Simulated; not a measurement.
## A series of single points on Li

System: Li (I4/mmm, 1 atom in the cell).
Method: DFT r2SCAN, scalar-relativistic, plane waves, PAW, no spin polarisation.

The 8 runs differ only in the geometry, by a strain of the cell at fixed fractional positions. Against run 5, the strain is εyy = η. The structure derives from an entry of the Crystallography Open Database.

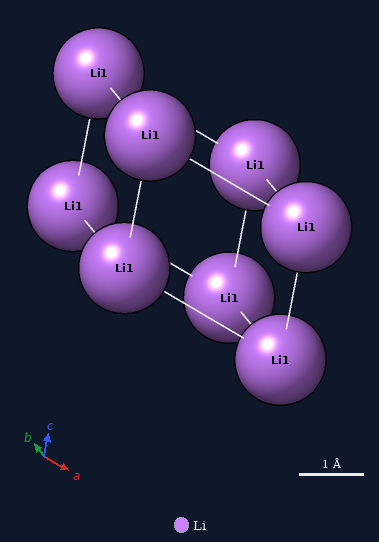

Figure 1. The structure of run 5 (spheres-only view of the reduced cell, seen slightly off an axis; atoms are numbered from 1 in the order of the input). An atom can appear more than once, as a periodic image.

## Input of run 5
```yaml
crystal:
  lattice:
    - [0.0, 2.25705, 2.202]
    - [2.202, 0.0, 2.202]
    - [2.202, 2.25705, 0.0]
  atoms:
    - { symbol: Li, position: [0.0, 0.0, 0.0] }
basis:
  ecutwfc: 500
kpoints:
  mp_grid: { grid: [18, 18, 18] }
hamiltonian:
  xc: r2scan
scf:
  occupations: { method: gaussian, width: 0.15 }
output:
  forces: true
  stress: true
  eigenvalues: true
```

Command:
```bash
dft run input.yaml --threads 1 --pin off --max-ram 2560MiB --backend cpu --events-out ev --progress --plain --runs-dir out
```

Run 6 differs from it as follows:
```diff
-    - [0.0, 2.25705, 2.202]
+    - [0.0, 2.3121, 2.202]
-    - [2.202, 2.25705, 0.0]
+    - [2.202, 2.3121, 0.0]
```

## Results, with one run withheld

| run | strain parameter η (%) | free energy per atom, from the lowest run given (meV) | pressure (GPa) |
| --- | --- | --- | --- |
| 1 | −12.1951 | 7.92 | 1.31 |
| 2 | −9.7561 | 3.93 | 0.86 |
| 3 | −7.3171 | 1.33 | 0.45 |
| 4 | −4.8780 | 0.00 | 0.09 |
| 5 | 0.0000 | 1.52 | −0.53 |
| 6 | 2.4390 | ? | ? |
| 7 | 4.8780 | 8.00 | −1.01 |
| 8 | 6.0976 | 10.37 | −1.12 |

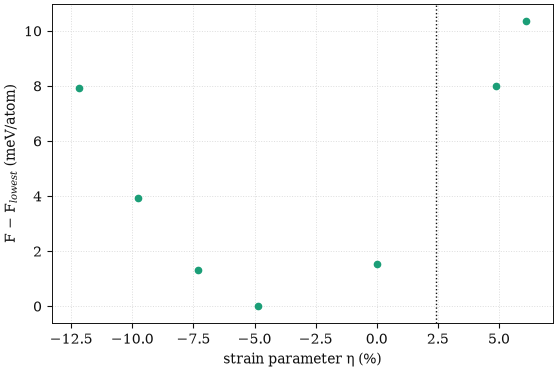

Figure 2. Free energy per atom of the runs given; the dotted line marks run 6.

What should run 6 give?

A cubic polynomial in the coordinate, fitted to the 7 runs given, misses them by at most 0.05 meV per atom. With x = η + 3.3101, it reads F = −0.050933 + 0.10959 x + 0.10991 x² − 0.0003981 x³ (meV per atom). At run 6 it gives 4.14 meV per atom, and the run itself gives 4.15. The fit has its minimum at η = −3.8073 %.

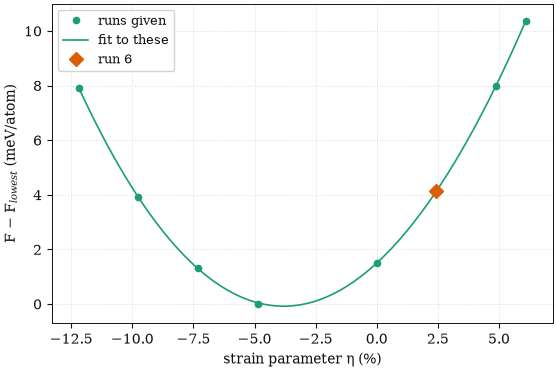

Figure 3. The fit and the withheld run.

## Output, shortened to warnings, some set-up lines, iterations and results (run 6)
```
Basis set: ecut = 500 eV, 553 PW (Γ), exchange–correlation on 96×96×96 points (64 copies of the dense FFT grid, shifted against one another)
Symmetry: 16 space group operations
k-points: 480 of 5832
Initial density: superposition of atomic densities (neutral atoms: chi_scale 0, normalization atom), corrected by the library's trained network
[...]
SCF iter   1: F=—  HF=-205.134148 eV  |F-HF|=—  |Δ(HF+E_count)|=         —  Δρ=2.19e-3  dr2=3.11e-4  dr2_τ=2.47e-4  ethr=1.77e-3  ⟨swp⟩=5.0  Hψ=23078  notcnv=0
SCF iter   2: F=—  HF=-205.134251 eV  |F-HF|=—  |Δ(HF+E_count)|=   1.03e-4  Δρ=1.02e-3  dr2=7.77e-5  dr2_τ=7.34e-6  ethr=1.04e-5  ⟨swp⟩=2.0  Hψ=9442  notcnv=0  defer=158
SCF iter   3: F=—  HF=-205.134266 eV  |F-HF|=—  |Δ(HF+E_count)|=   1.46e-5  Δρ=5.76e-5  dr2=4.26e-7  dr2_τ=1.59e-7  ethr=2.59e-6  ⟨swp⟩=2.0  Hψ=3459  notcnv=0  defer=158
SCF iter   4: F=-205.134268 eV  HF=-205.134268 eV  |F-HF|=2.03e-8  |Δ(HF+E_count)|=   2.35e-6  Δρ=1.20e-5  dr2=9.33e-9  dr2_τ=1.68e-9  ethr=1.42e-8  ⟨swp⟩=2.0  Hψ=3469  …
SCF iter   5: F=-205.134268 eV  HF=-205.134268 eV  |F-HF|=3.41e-10  |Δ(HF+E_count)|=   1.71e-8  Δρ=1.55e-6  dr2=1.34e-10  dr2_τ=4.64e-11  ethr=3.11e-10  ⟨swp⟩=2.5  Hψ=3496  …
SCF iter   6: F=-205.134268 eV  HF=-205.134268 eV  |F-HF|=9.95e-13  |Δ(HF+E_count)|=  3.67e-10  Δρ=8.36e-8  dr2=4.66e-13  dr2_τ=2.61e-14  ethr=4.47e-12  ⟨swp⟩=2.1  Hψ=9575  …
SCF 1 converged in 6 iterations: F = -205.134268 eV  dr2 = 4.66e-13
SCF converged after 6 iterations
Free energy (F): -205.134268 eV
Harris-Foulkes:  -205.134268 eV  (|F-HF|=9.95e-13)
Internal energy: -205.129800 eV  (E = F + TS)
E sigma→0 (E₀):  -205.132034 eV
Entropy (-TS):   -0.004468 eV (-4.468 meV/atom)
Fermi energy:    0.768091 eV
--- Per-component energies (eV) ---
  E_band       = -95.701875
  E_kinetic    = 20.912194
  E_local      = -135.309961  (includes V_loc(G=0)·N_el)
  E_nonlocal   = -33.354802
  E_hartree    = 40.290922
  E_xc         = -9.488191
  E_vxc        = -13.525061  (∫ρ·V_xc dr)
  E_paw        = -21.811781  (= ΣΔE_a)
  E_vpaw       = -15.833879  (= ΣTr[D̂ρ^β])
  E_aug_tail   = -0.000100  (compensation charges beyond the density's cutoff)
  E_vtau       = 0.827883  (kinetic-family band-sum trace: ∫τ·v_τ [+ j·A + Jᵃ·Aᵃ] dr)
  E_ewald      = -66.368081
  E_smearing   = -0.004468  (= −TS)
  E_closure    = -0.000000  (closes the sum)
  Σ components = -205.134268   (vs F -205.134268, Δ=0.00e0)
--- Forces (eV/Å), atoms counted from 1 ---
  atom   1  Li     0.00000000    -0.00000000     0.00000000
  max |Σ_I F_I| component: 1.52e-32 eV/Å
--- Stress (GPa, compression-positive) ---
       -0.687900      -0.000000       0.000000
       -0.000000      -0.972378       0.000000
        0.000000       0.000000      -0.687900
  P = ⅓ Tr σ = -0.7827 GPa (-7.827 kbar)
```

Run times: 8 timed runs behind this (r2SCAN single point) needed 3.6 to 5.7 s of wall time each (median 3.7 s), on one thread of virtual AMD Turin (Zen 5). The hosts were shared with other jobs. The program was a development build.
